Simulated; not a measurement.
## Si₄C₅: single-point calculation (part 1 of 3)

System: Si₄C₅ (slab, 9 atoms in the cell).
Method: DFT PBE, scalar-relativistic, plane waves, PAW, PAW set soft_1, spin-polarised.

The structure derives from an entry of the Crystallography Open Database. Figures and captions count atoms from 1; the log counts them from 0 in places.

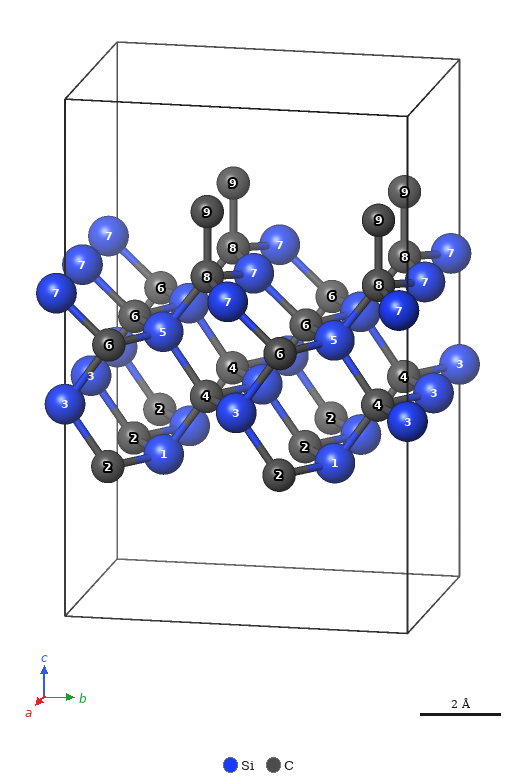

Figure 1. The input geometry (ball-and-stick view of the 2 × 2 repeat of the cell, with the vacuum cut short, seen slightly off an axis; atoms are numbered from 1 in the order of the input). An atom can appear more than once, as a periodic image.

### The input
```yaml
crystal:
  lattice:
    - [3.0967389913, 0.0, 0.0]
    - [0.0, 4.3794502806, 0.0]
    - [0.0, 0.0, 21.633207668]
  atoms:
    - { symbol: Si, position: [0.5, 0.5, 0.18490092] }
    - { symbol: C, position: [0.0, 0.25, 0.18490092] }
    - { symbol: Si, position: [0.0, 0.0, 0.2564746561] }
    - { symbol: C, position: [0.5, 0.75, 0.2564746561] }
    - { symbol: Si, position: [0.5, 0.4971399428, 0.3308417698] }
    - { symbol: C, position: [0.0, 0.2559422956, 0.3296079144] }
    - { symbol: Si, position: [0.0, 0.9498901322, 0.3879886411] }
    - { symbol: C, position: [0.5, 0.754737722, 0.3990720101] }
    - { symbol: C, position: [0.5, 0.754737722, 0.4762681441], spin: 2.0 }
basis:
  ecutwfc: 420
kpoints:
  mp_grid: { grid: [9, 6, 1] }
hamiltonian:
  xc: pbe
  pseudopotentials: { kind: paw, paw: { folder: soft_1 } }
scf:
  occupations: { method: gaussian, width: 0.05 }
output:
  forces: true
  eigenvalues: true
  populations: true
  write_density: true
  write_potential: true
  elf: true
  volumetric_format: npy
magnetization:
  spin_polarized: true
efield:
  axis: 3
  dipole_correction: true
  ramp_width: 0.04
```

Hardware: 1 thread of Arm Neoverse V1, 24 GiB of memory available, shared host.

Launch command:
```bash
dft run input.yaml --threads 1 --pin off --max-ram 3072MiB --backend cpu --events-out ev --progress --plain --runs-dir out
```

### Log
```
Engine: dft, aarch64-unknown-linux-gnu
Pseudopotentials: kind: paw
Pseudopotential: Si, paw, valence charge 4, recommended cutoff 420 eV (normal), [file]
Pseudopotential: C, paw, valence charge 4, recommended cutoff 420 eV (normal), [file]
Functional definition: PBE
  parameter kappa = 0.804
  parameter beta = 0.06672455060314922
  exchange = pbe_x(kappa = kappa, mu = beta*pi^2/3)
  correlation = pbe_c(beta = beta)
Crystal: 9 atoms, lattice volume = 293.390 Å³
Basis set: ecut = 420 eV, 5697 PW (Γ), exchange–correlation on 48×60×300 points (8 copies of the dense FFT grid, shifted against one another)
Bands: 28, of which v1, the nominal top of the filled ones, is band 18 counted from 1 (17 counted from 0)
Symmetry: 2 space group operations
k-points: 20 of 54 (time reversal used)
Non-local potential: Si, projectors of the file, l = 0: 2, l = 1: 2, l = 2: 1
Non-local potential: C, projectors of the file, l = 0: 2, l = 1: 2, l = 2: 1
PAW form: soft (Blöchl's): semilocal exchange-correlation on the pseudo side does not see the compensation charge
PAW one-centre angular grid: Si, 110 points (default); XC on 64 Gauss nodes
PAW one-centre angular grid: C, 110 points (default); XC on 64 Gauss nodes
Initial density: superposition of atomic densities (neutral atoms: chi_scale 0, normalization atom)
Starting moments: Σ|m| = 2 μB on 1 of 9 sites
Initial wavefunctions: pseudopotential atomic-orbital guess
Functional: x = pbe(κ = 0.804, μ = 0.2195149727645171), c = pbe(β = 0.06672455060314922)
```

Run time: the PBE single point behind this (9 atoms in its input) needed 2.3 min on one thread of Arm Neoverse V1. The machine was shared, and the program was a development build.
